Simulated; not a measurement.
## The AlP/GaP superlattice along [001]: levels across the interface

Wanted: how the levels line up in the AlP/GaP superlattice along [001].

Calculated with an electronic-structure code; DFT, LDA, plane-wave PAW, default files, scalar-relativistic.

## (1) Set-up

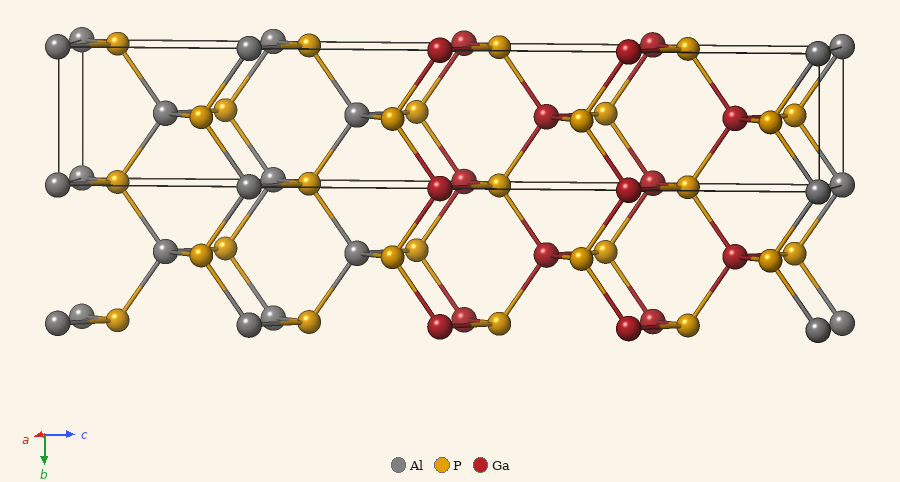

Start, viewed from the side, with the c axis across the page; aluminium grey, phosphorus orange, gallium red. 1×2×1 cells are drawn. Some periodic images of atoms are drawn too.

The cell holds 16 atoms: 4 Al, 8 P and 4 Ga. Its edges and angles: a = 3.854 Å, b = 3.854 Å, c = 21.494 Å, α = 90.0°, β = 90.0°, γ = 90.0°. It derives from AlP and GaP. How the cell was made: superlattice; lower half AlP; upper half GaP; 8 atomic planes a side; in-plane lattice 5.4505 Å as the cubic edge. The structure's axis is c.

## (2) Bands by layer

The main run: states along the in-plane path, weighed by the side they lie on, with the projected DOS and the planar potential.

File input.yaml:

```yaml
crystal:
  lattice:
    - [3.8540855109, 0.0, 0.0]
    - [0.0, 3.8540855109, 0.0]
    - [0.0, 0.0, 21.4944118656]
  atoms:
    - { symbol: Al, position: [0.0, 0.0, -0.0013174391] }
    - { symbol: P, position: [0.5, 0.0, 0.0615917101] }
    - { symbol: Al, position: [0.5, 0.5, 0.1245529447] }
    - { symbol: P, position: [0.0, 0.5, 0.187524078] }
    - { symbol: Al, position: [0.0, 0.0, 0.2504952113] }
    - { symbol: P, position: [0.5, 0.0, 0.3134564459] }
    - { symbol: Al, position: [0.5, 0.5, 0.3763655952] }
    - { symbol: P, position: [0.0, 0.5, 0.4390752746] }
    - { symbol: Ga, position: [0.0, 0.0, 0.5013880831] }
    - { symbol: P, position: [0.5, 0.0, 0.5634678064] }
    - { symbol: Ga, position: [0.5, 0.5, 0.6254865008] }
    - { symbol: P, position: [0.0, 0.5, 0.687524078] }
    - { symbol: Ga, position: [0.0, 0.0, 0.7495616553] }
    - { symbol: P, position: [0.5, 0.0, 0.8115803497] }
    - { symbol: Ga, position: [0.5, 0.5, 0.873660073] }
    - { symbol: P, position: [0.0, 0.5, 0.9359728815] }
kpoints:
  mp_grid: { grid: [6, 6, 2] }
scf:
  occupations: { method: fermi_dirac, width: 0.02 }
  n_extra_bands: 17
hamiltonian:
  xc: lda
  pseudopotentials: { kind: paw }
output:
  forces: true
  stress: true
  write_potential: true
  volumetric_format: []
  efg: { contact_densities: true }
  dos:
    projected: true
    de: 0.05
    e_range: [-30, 12]
    nscf_kmesh: { grid: [10, 10, 2] }
    method: { smearing: { sigma: 0.1, scheme: gaussian } }
  eigenstates:
    kpoints:
      - [0.5, 0.5, 0.0]
      - [0.46428571, 0.46428571, 0.0]
      - [0.42857143, 0.42857143, 0.0]
      - [0.39285714, 0.39285714, 0.0]
      - [0.35714286, 0.35714286, 0.0]
      - [0.32142857, 0.32142857, 0.0]
      # [... 26 more points ...]
      - [0.5, 0.4, 0.0]
      - [0.5, 0.45, 0.0]
    e_range: [-8.0, 6.0]
    unfold:
      supercell_matrix: [[1, 0, 0], [0, 1, 0], [0, 0, 1]]
      layers: { axis: 3, edges: [0.12752, 0.31002, 0.62753, 0.81002] }
```

Command:

```sh
$ dft run input.yaml --threads 4 --pin off --max-ram 10240MiB --backend cpu --events-out ev --progress --plain --runs-dir out
```

Numbers of over 12 decimals in the logs are rounded to 6 here.

Output:

```text
scf.n_extra_bands = 17 over 52 filled bands (N_el = 104.0): the run solves 69 bands
Engine: dft, aarch64-unknown-linux-gnu
Pseudopotentials: kind: paw
Pseudopotential: Al, paw, valence charge 3, recommended cutoff 420 eV (normal), Al.paw
Pseudopotential: P, paw, valence charge 5, recommended cutoff 420 eV (normal), P.paw
Pseudopotential: Ga, paw, valence charge 13, recommended cutoff 420 eV (normal), Ga.paw
Functional definition: SPW92
  exchange = slater_x
  correlation = pw_c
Crystal: 16 atoms, lattice volume = 319.277 Å³
Basis set: ecut = 420 eV, 6271 PW (Γ)
Bands: 69, of which v1, the nominal top of the filled ones, is band 52 counted from 1 (51 counted from 0)
Symmetry: 8 space group operations
Space group: P-4m2 (ITA 115), of the structure as read, at distance tolerance 6.8e-5 Å
k-points: 20 of 72
Non-local potential: Al, projectors of the file, l = 0: 2, l = 1: 2, l = 2: 1
Non-local potential: P, projectors of the file, l = 0: 2, l = 1: 2, l = 2: 2
Non-local potential: Ga, projectors of the file, l = 0: 2, l = 1: 2, l = 2: 3, l = 3: 1
PAW form: soft (Blöchl's): semilocal exchange-correlation on the pseudo side does not see the compensation charge
PAW frozen core: Al, regenerated for the run's functional, and the local potential with it (the file was generated under x = pbe(κ = 0.804, μ = 0.219515), c = pbe(β = 0.066725))
PAW frozen core: P, regenerated for the run's functional, and the local potential with it (the file was generated under x = pbe(κ = 0.804, μ = 0.219515), c = pbe(β = 0.066725))
PAW frozen core: Ga, regenerated for the run's functional, and the local potential with it (the file was generated under x = pbe(κ = 0.804, μ = 0.219515), c = pbe(β = 0.066725))
PAW one-centre angular grid: Al, 110 points (default); XC on 64 Gauss nodes
PAW one-centre angular grid: P, 110 points (default); XC on 64 Gauss nodes
PAW one-centre angular grid: Ga, 590 points (default); XC on 64 Gauss nodes
Initial density: superposition of atomic densities (neutral atoms: chi_scale 0, normalization atom), corrected by the library's trained network
Initial wavefunctions: pseudopotential atomic-orbital guess
Functional: x = slater, c = lda
SCF iter   1: F=—  HF=-22695.200569 eV  |F-HF|=—  |Δ(HF+E_count)|=         —  Δρ=5.63e-3  dr2=9.79e-2  ethr=1.77e-3  ⟨swp⟩=8.6  Hψ=6528  notcnv=0  defer=30
preconditioner: auto → Resta (q_TF=auto, 2.263 Å⁻¹)  ε∞=3.9  [insulator: Δε(μ)=1.174 eV  Ē_g=12.374 eV  σ=0.020 eV  W_gap=1.00  n_scr=58 (ndim 8)  ℏωp=21.2 eV  f_vac=0.000  D(μ)=0.00/eV (n_scr^D=0)  ε∞_Penn≈3.9]
SCF iter   2: F=—  HF=-22695.182088 eV  |F-HF|=—  |Δ(HF+E_count)|=   1.85e-2  Δρ=3.02e-3  dr2=2.82e-2  ethr=9.42e-5  ⟨swp⟩=2.2  Hψ=2152  notcnv=0  defer=187
SCF iter   3: F=—  HF=-22695.175558 eV  |F-HF|=—  |Δ(HF+E_count)|=   6.53e-3  Δρ=6.47e-4  dr2=9.33e-4  ethr=2.71e-5  ⟨swp⟩=2.6  Hψ=2049  notcnv=0  defer=196
SCF iter   4: F=—  HF=-22695.174890 eV  |F-HF|=—  |Δ(HF+E_count)|=   6.69e-4  Δρ=2.17e-4  dr2=1.27e-4  ethr=8.97e-7  ⟨swp⟩=2.0  Hψ=2297  notcnv=0  defer=196
SCF iter   5: F=—  HF=-22695.174868 eV  |F-HF|=—  |Δ(HF+E_count)|=   2.18e-5  Δρ=6.35e-5  dr2=1.66e-5  ethr=1.22e-7  ⟨swp⟩=2.3  Hψ=2206  notcnv=0  defer=196
SCF iter   6: F=—  HF=-22695.174740 eV  |F-HF|=—  |Δ(HF+E_count)|=   1.27e-4  Δρ=1.51e-5  dr2=9.75e-7  ethr=1.59e-8  ⟨swp⟩=2.5  Hψ=1781  notcnv=0  defer=196
SCF iter   7: F=-22695.174741 eV  HF=-22695.174741 eV  |F-HF|=1.67e-8  |Δ(HF+E_count)|=   2.99e-7  Δρ=3.28e-6  dr2=3.37e-8  ethr=9.62e-11  ⟨swp⟩=18.6  Hψ=11423  notcnv=0
SCF 1 converged in 7 iterations: F = -22695.174741 eV  dr2 = 3.37e-8
  greatest PAW one-centre occupation: 0.994 electrons in one spin orbital (limit 2), on the Ga atom at site 8 (counted from 0), in its partial waves of l = 2
NSCF: frozen V_eff on 42 k-points
NSCF: frozen V_eff on 34 k-points
SCF converged after 7 iterations
Free energy (F): -22695.174741 eV
Harris-Foulkes:  -22695.174741 eV  (|F-HF|=1.67e-8)
Internal energy: -22695.174741 eV  (E = F + TS)
E sigma→0 (E₀):  -22695.174741 eV
Fermi energy:    6.713412 eV
--- Per-component energies (eV) ---
  E_band       = -259.386048
  E_kinetic    = 1127.164159
  E_local      = -18705.714688  (includes V_loc(G=0)·N_el)
  E_nonlocal   = 2035.225566
  E_hartree    = 8932.735433
  E_xc         = -925.348282
  E_vxc        = -842.852531  (∫ρ·V_xc dr)
  E_paw        = -13746.014181  (= ΣΔE_a)
  E_vpaw       = -1738.683778  (= ΣTr[D̂ρ^β])
  E_aug_tail   = -0.000482  (compensation charges beyond the density's cutoff)
  E_ewald      = -1421.297862
  E_core_change = 8.075598  (= ΣΔE_core)
  E_smearing   = -0.000000  (= −TS)
  E_closure    = 0.000000  (closes the sum)
  Σ components = -22695.174741   (vs F -22695.174741, Δ=0.00e0)
--- Forces (eV/Å), atoms counted from 1 ---
  atom   1  Al     0.00000000     0.00000000    -0.00088077
  atom   2  P     -0.00000000     0.00000000    -0.00053268
  atom   3  Al     0.00000000     0.00000000     0.00065333
  atom   4  P     -0.00000000    -0.00000000     0.00000000
  atom   5  Al     0.00000000     0.00000000    -0.00065333
  atom   6  P     -0.00000000     0.00000000     0.00053268
  atom   7  Al     0.00000000     0.00000000     0.00088077
  atom   8  P     -0.00000000     0.00000000     0.00032582
  atom   9  Ga     0.00000000     0.00000000    -0.00049776
  atom  10  P     -0.00000000     0.00000000     0.00027489
  atom  11  Ga     0.00000000    -0.00000000    -0.00027457
  atom  12  P     -0.00000000     0.00000000     0.00000000
  atom  13  Ga     0.00000000     0.00000000     0.00027457
  atom  14  P     -0.00000000     0.00000000    -0.00027489
  atom  15  Ga     0.00000000    -0.00000000     0.00049776
  atom  16  P     -0.00000000     0.00000000    -0.00032582
  max |Σ_I F_I| component: 1.11e-16 eV/Å
--- Stress (GPa, compression-positive) ---
       -0.858792       0.000000       0.000000
        0.000000      -0.858792       0.000000
        0.000000       0.000000      -0.003936
  P = ⅓ Tr σ = -0.5738 GPa (-5.738 kbar)
--- PAW observables at the nuclei: V_zz in 10²¹ V/m², potentials from the cell's mean, atoms counted from 1 ---
  atom   1  Al V_zz =    -0.164625   η = 0.3455   by run symmetry: allowed
            electrostatic potential = -1228.389937 V   contact ρ = 9984.455356 e/Å³
  atom   2  P  V_zz =    -0.068031   η = 0.3638   by run symmetry: allowed
            electrostatic potential = -1494.720416 V   contact ρ = 15877.454047 e/Å³
  atom   3  Al V_zz =    +0.095211   η = 0.0358   by run symmetry: allowed
            electrostatic potential = -1228.319978 V   contact ρ = 9984.414503 e/Å³
  atom   4  P  V_zz =    -0.010710   η = 0.0000   by run symmetry: allowed
            electrostatic potential = -1494.716615 V   contact ρ = 15877.430090 e/Å³
  atom   5  Al V_zz =    +0.095211   η = 0.0358   by run symmetry: allowed
            electrostatic potential = -1228.319978 V   contact ρ = 9984.414503 e/Å³
  atom   6  P  V_zz =    -0.068031   η = 0.3638   by run symmetry: allowed
            electrostatic potential = -1494.720416 V   contact ρ = 15877.454047 e/Å³
  atom   7  Al V_zz =    -0.164625   η = 0.3455   by run symmetry: allowed
            electrostatic potential = -1228.389937 V   contact ρ = 9984.455356 e/Å³
  atom   8  P  V_zz =    +2.193921   η = 0.9997   by run symmetry: allowed
            electrostatic potential = -1494.418018 V   contact ρ = 15878.338306 e/Å³
  atom   9  Ga V_zz =    -0.510741   η = 0.9971   by run symmetry: allowed
            electrostatic potential = -4129.508468 V   contact ρ = 186466.092110 e/Å³
  atom  10  P  V_zz =    -0.170695   η = 0.4890   by run symmetry: allowed
            electrostatic potential = -1494.081670 V   contact ρ = 15879.333393 e/Å³
  atom  11  Ga V_zz =    +0.558318   η = 0.0532   by run symmetry: allowed
            electrostatic potential = -4129.534358 V   contact ρ = 186466.277545 e/Å³
  atom  12  P  V_zz =    -0.133700   η = 0.0000   by run symmetry: allowed
            electrostatic potential = -1494.085150 V   contact ρ = 15879.350718 e/Å³
  atom  13  Ga V_zz =    +0.558318   η = 0.0532   by run symmetry: allowed
            electrostatic potential = -4129.534358 V   contact ρ = 186466.277545 e/Å³
  atom  14  P  V_zz =    -0.170695   η = 0.4890   by run symmetry: allowed
            electrostatic potential = -1494.081670 V   contact ρ = 15879.333393 e/Å³
  atom  15  Ga V_zz =    -0.510741   η = 0.9971   by run symmetry: allowed
            electrostatic potential = -4129.508468 V   contact ρ = 186466.092110 e/Å³
  atom  16  P  V_zz =    +2.193921   η = 0.9997   by run symmetry: allowed
            electrostatic potential = -1494.418018 V   contact ρ = 15878.338306 e/Å³
--- Band table (eV; the first three rows and the last of 20) ---
  k-point 0: bands = [... 48 lower, 5.4390, 6.0724, 6.0724, 6.1176, 7.3245, 7.5961, 7.6934, 7.9773, ... 13 higher]
  k-point 1: bands = [... 48 lower, 5.7071, 5.8367, 6.0031, 6.0031, 7.3150, 7.6178, 7.8028, 7.8692, ... 13 higher]
  k-point 2: bands = [... 48 lower, 5.4536, 5.6892, 5.7592, 5.9768, 7.8027, 8.1646, 8.1937, 8.7698, ... 13 higher]
  k-point 19: bands = [... 48 lower, 3.4764, 3.4764, 3.4853, 3.5170, 7.5965, 7.6685, 7.9775, 8.0119, ... 13 higher]
```

Elapsed: 70 s, on 4 threads of Arm Neoverse V1, shared host; peak memory 1.2 GiB.

Numbers from this step:

```yaml
free_energy: -22695.1747 eV
fermi_energy: 6.713 eV
symmetry_operations: 8
pressure: -0.5738 GPa
gap_on_the_k_mesh: 1.197 eV
zero_of_energy: valence-band maximum
share_of_occupied_states_in_no_projected_shell: 0.0041 of the occupied states in the window
```

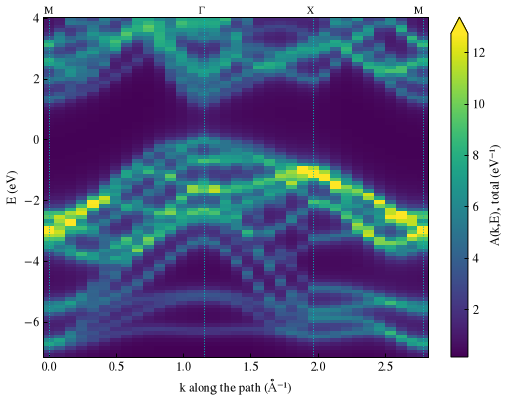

A(k,E), total over k along the path and E. Zero: valence-band maximum.

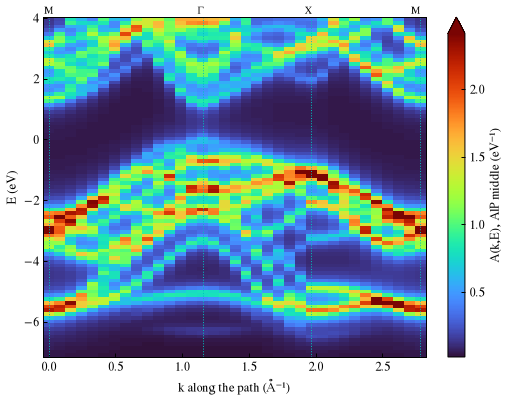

A(k,E), AlP middle over k along the path and E. Zero: valence-band maximum.

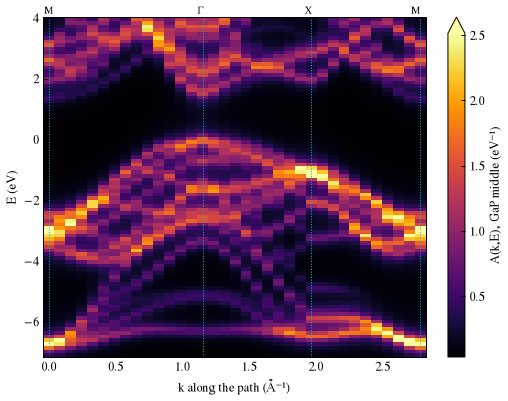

A(k,E), GaP middle over k along the path and E. Zero: valence-band maximum.

Peaks of A(k,E) at the labelled points: for each region the eleven nearest the zero at most, each over 6 % of that point's highest, less those above the energy where the solved bands run out; weight and spread sum the levels within three half widths or 0.3 eV, so near peaks share levels. Peaks of the spectral function, the first 40 of 83 rows:

| point | weight on | E (eV) | A (1/eV) | weight near the peak | rms spread of levels (eV) |
| --- | --- | --- | --- | --- | --- |
| M | total | -6.7 | 7.622 | 4 | 0.057 |
| M | total | -5.6 | 6.112 | 4 | 0.105 |
| M | total | -5.46 | 6.093 | 4 | 0.105 |
| M | total | -3 | 16.81 | 10 | 0.137 |
| M | total | -2.5 | 10.17 | 7 | 0.223 |
| M | total | 1.34 | 4.666 | 2 | 0.02 |
| M | total | 1.94 | 5.157 | 2 | 0 |
| M | total | 2.56 | 8.362 | 4 | 0.059 |
| M | total | 3.14 | 9.169 | 4 | 0.006 |
| M | AlP middle | -5.62 | 2.249 | 1.436 | 0.103 |
| M | AlP middle | -3.54 | 1.217 | 0.58 | 0.113 |
| M | AlP middle | -2.98 | 3.02 | 1.666 | 0.118 |
| M | AlP middle | -2.5 | 2.128 | 1.59 | 0.224 |
| M | AlP middle | 1.34 | 1.229 | 0.548 | 0.019 |
| M | AlP middle | 1.94 | 0.87 | 0.324 | 0 |
| M | AlP middle | 2.56 | 1.421 | 0.657 | 0.054 |
| M | AlP middle | 3.16 | 1.739 | 0.767 | 0.006 |
| M | GaP middle | -6.7 | 2.718 | 1.46 | 0.057 |
| M | GaP middle | -3.02 | 3.089 | 1.998 | 0.148 |
| M | GaP middle | -2.5 | 1.576 | 1.041 | 0.223 |
| M | GaP middle | 1.34 | 0.514 | 0.201 | 0.019 |
| M | GaP middle | 1.94 | 0.979 | 0.393 | 0 |
| M | GaP middle | 2.6 | 1.682 | 0.778 | 0.047 |
| M | GaP middle | 3.14 | 1.674 | 0.721 | 0.006 |
| Γ | total | -6.3 | 2.254 | 1 | 0 |
| Γ | total | -5.14 | 3.455 | 2 | 0.08 |
| Γ | total | -3.34 | 4.738 | 2 | 0.018 |
| Γ | total | -2.34 | 10.07 | 6 | 0.136 |
| Γ | total | -1.64 | 10.41 | 6 | 0.121 |
| Γ | total | -0.7 | 8.983 | 4 | 0.033 |
| Γ | total | -0.02 | 6.958 | 3 | 0.021 |
| Γ | total | 1.54 | 5.233 | 4 | 0.233 |
| Γ | total | 2.18 | 7.383 | 6 | 0.221 |
| Γ | total | 3.36 | 5.506 | 4 | 0.172 |
| Γ | total | 3.88 | 7.843 | 6 | 0.161 |
| Γ | AlP middle | -3.34 | 0.909 | 0.391 | 0.018 |
| Γ | AlP middle | -2.32 | 2.206 | 1.069 | 0.093 |
| Γ | AlP middle | -1.64 | 2.058 | 1.206 | 0.12 |
| Γ | AlP middle | -0.74 | 1.996 | 0.891 | 0.023 |
| Γ | AlP middle | -0.02 | 0.701 | 0.267 | 0.022 |

The DOS has structure finer than the step of the table below, so its rows give means over 2 eV, whole bins alone (the curve runs from -16.4 to 3.67 eV). Peaks (eV: height): total -14.5: 147; P 3p -5.4: 5.60, -3.5: 5.88, -2.1: 8.94, -1.5: 9.51; P 3s -14.6: 1.14, -9.9: 6.23, -9.5: 6.62, 2.9: 1.48; Ga 4p -9.5: 1.66, -2.1: 1.88, -1.5: 1.69, 2.8: 1.83; Al 3p -9.6: 1.72, -2.1: 1.85, 2.9: 2.09, 3.4: 2.29.

Table of DOS by E, zero at the valence-band maximum; means over each step; 7 of 8 lines; values in states/eV/cell:

| E (eV) | total | P 3p | P 3s | Ga 4p | Al 3p | Ga 4s | Al 3s |
| --- | --- | --- | --- | --- | --- | --- | --- |
| -14 | 20.0 | 0.0843 | 0.117 | 0.0257 | 0.00356 | 0.00612 | 9.9e-4 |
| -12 | 1.50 | 0.0561 | 0.682 | 0.183 | 0.119 | 0.275 | 0.157 |
| -10 | 6.50 | 0.174 | 3.68 | 0.840 | 0.938 | 0.404 | 0.336 |
| -8 | 2.1e-4 | 9.6e-5 | 0 | 0 | 0 | 1.1e-4 | 0 |
| -6 | 5.29 | 2.58 | 0.296 | 0.305 | 0.254 | 1.11 | 0.697 |
| -4 | 5.43 | 3.13 | 0.336 | 0.711 | 0.637 | 0.233 | 0.338 |
| -2 | 11.3 | 7.63 | 0.174 | 1.56 | 1.46 | 0.144 | 0.168 |
| 0 | 2.01 | 1.58 | 0.0110 | 0.227 | 0.133 | 0.00873 | 0.00830 |
| 2 | 4.70 | 0.872 | 0.655 | 0.723 | 0.878 | 0.575 | 0.319 |

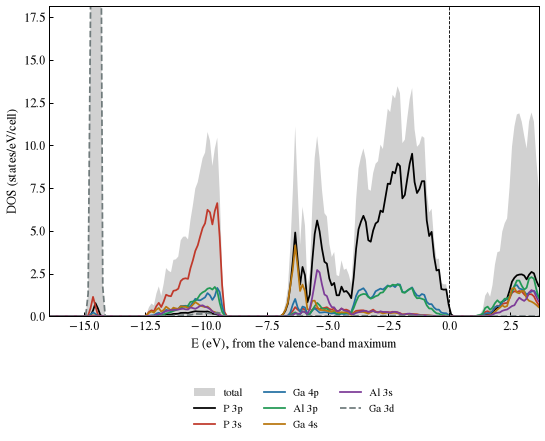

DOS, plotted against E. The peaks of deep states run off the scale.

Simulated valence spectra by photon energy, shown to 13 eV, since a deeper line would dwarf them at some energies; the 100 % can be that line's tail at the edge; this run's widths, added to any smearing of the DOS itself: Gaussian 0.35 eV, Lorentzian 0.2 eV plus 0.05 an eV of depth. Table of intensity by binding energy, zero at the valence-band maximum; values in % of the maximum within 13 eV:

| binding energy (eV) | 21.2 eV | 150 eV | 1253.6 eV | 1486.7 eV | 5414.7 eV |
| --- | --- | --- | --- | --- | --- |
| 0 | 13.7 | 8.45 | 6.59 | 5.83 | 2.46 |
| 2 | 99.0 | 52.5 | 44.2 | 40.1 | 20.8 |
| 4 | 38.7 | 24.0 | 27.3 | 26.0 | 20.4 |
| 6 | 32.2 | 25.5 | 41.5 | 41.6 | 50.0 |
| 8 | 3.20 | 9.36 | 12.2 | 11.4 | 9.13 |
| 10 | 21.5 | 48.4 | 99.7 | 99.7 | 99.7 |
| 12 | - | 46.6 | 50.8 | 45.8 | 28.9 |

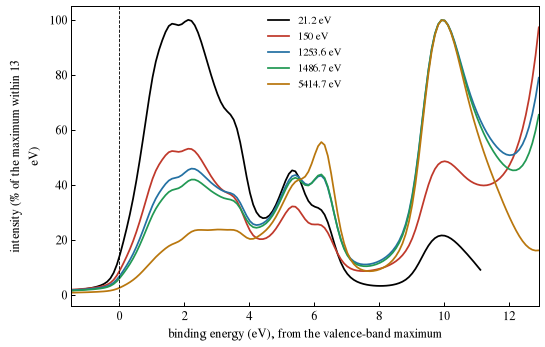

Intensity, plotted against binding energy.

Maxima picked by a test of local sharpness, so broad peaks and shoulders can be missing; peaks within 0.45 eV of a curve's cut are left out. Valence peaks, by row:

| photon energy (eV) | binding energy (eV) | height (% of the maximum within 13 eV) | main shell | its share (%) |
| --- | --- | --- | --- | --- |
| 21.2 | 9.954 | 21.56 | P 3s | 39.79 |
| 21.2 | 5.354 | 45.33 | P 3p | 77.08 |
| 21.2 | 2.154 | 100 | P 3p | 81 |
| 21.2 | 1.654 | 98.57 | P 3p | 83.04 |
| 150 | 14.5 | 1038 | Ga 3d | 99.78 |
| 150 | 10 | 48.52 | P 3s | 52.54 |
| 150 | 5.354 | 32.2 | P 3p | 57.71 |
| 150 | 2.154 | 53.13 | P 3p | 81.06 |
| 1254 | 14.5 | 800.2 | Ga 3d | 99.37 |
| 1254 | 9.954 | 100 | P 3s | 73 |
| 1254 | 6.204 | 43.38 | Ga 4s | 49.12 |
| 1254 | 5.404 | 43.55 | Al 3s | 25.85 |
| 1254 | 2.254 | 45.89 | P 3p | 55.22 |
| 1487 | 14.5 | 651.3 | Ga 3d | 99.22 |
| 1487 | 9.954 | 100 | P 3s | 75.08 |
| 1487 | 6.204 | 43.8 | Ga 4s | 53.15 |
| 1487 | 5.404 | 42.54 | Al 3s | 26.82 |
| 1487 | 2.254 | 41.92 | P 3p | 51.64 |
| 5415 | 14.5 | 103.2 | Ga 3d | 94.79 |
| 5415 | 9.954 | 100 | P 3s | 81.3 |
| 5415 | 6.254 | 55.58 | Ga 4s | 77.39 |

The planar mean, electrostatic potential oscillates, so the rows of the table below give means over windows of 2 Å about each position, cut where the curve ends. Its maxima inside the range that stand out by 2 % of the span (Å: eV): 2.7: -1.45, 5.4: -1.45, 8.1: -1.45, 10.3: -2.35, 13.9: -2.38, 15.7: -2.38, 19.3: -2.35. Its minima: 1.3: -5.98, 4.0: -5.98, 6.7: -5.98, 9.4: -5.94, 12.1: -5.93, 14.8: -5.93, 17.5: -5.93, 20.2: -5.94.

From the valence-band maximum. Table of planar mean, electrostatic potential by z; means over each step:

| z (Å) | planar mean, electrostatic potential (eV) |
| --- | --- |
| 0 | -2.51 |
| 2 | -3.31 |
| 4 | -3.78 |
| 6 | -3.22 |
| 8 | -2.45 |
| 10 | -3.75 |
| 12 | -3.90 |
| 14 | -3.52 |
| 16 | -2.93 |
| 18 | -3.77 |
| 20 | -3.85 |

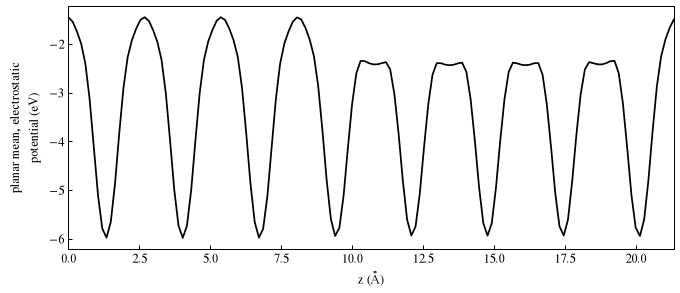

Planar mean, electrostatic potential, plotted against z.

(Part 1 of 2 ends here.)

[Logs are printed without paths, hosts, clocks, repeated set-up lines and the standing remarks that a program may print on its own settings, such as how far it seeks lower states.]

[Hosts, paths, dates, database ids (printed as entryN), source tags and the programs' standing remarks are cut or masked in the printed files.]

[Maps of the electrostatic potential energy from the program leave out the sawtooth potential of an applied field or a dipole correction, so their vacuum need not be flat; work functions include it.]
